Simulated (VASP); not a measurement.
# SnO: electron bands, by element

Romarchite (SnO) in the tetragonal space group P4/nmm, a = 3.845 Å and c = 4.862 Å. A rev-vdW-DF2 calculation by VASP (5 × 5 × 4 k-points). The size of the dots shows how much of each state lies on each element, as shares of the weight projected on atoms.

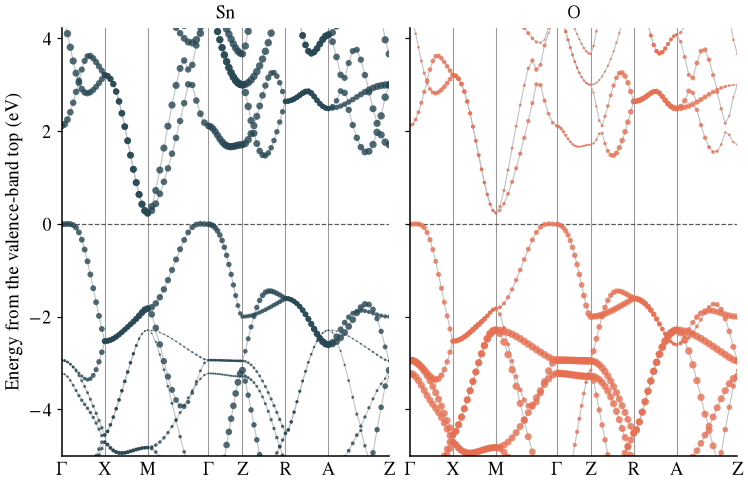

At the valence-band top, between Γ and M (about 13 % of the way from Γ), 56 % of the weight lies on Sn and 44 % on O. At the conduction-band bottom, at M, 86 % of the weight lies on Sn and 14 % on O. Along this path the valence-band top lies between Γ and M (about 13 % of the way from Γ) and the conduction-band bottom at M. That makes an indirect gap of 0.23 eV. Vertical transitions start at 2.06 eV, between Γ and Z (about 27 % of the way from Γ). Another maximum, between Γ and X (about 13 % of the way from Γ), lies only 2 meV lower. No spin–orbit coupling is included, which for Sn changes the bands noticeably.

Cost of the run (VASP, SCF and bands, rev-vdW-DF2, SnO, 4 atoms, k-mesh 5×5×4, cutoff 700 eV): 82 s of wall time on 4 MPI ranks of Intel Xeon 6975P-C (Granite Rapids), shared host.
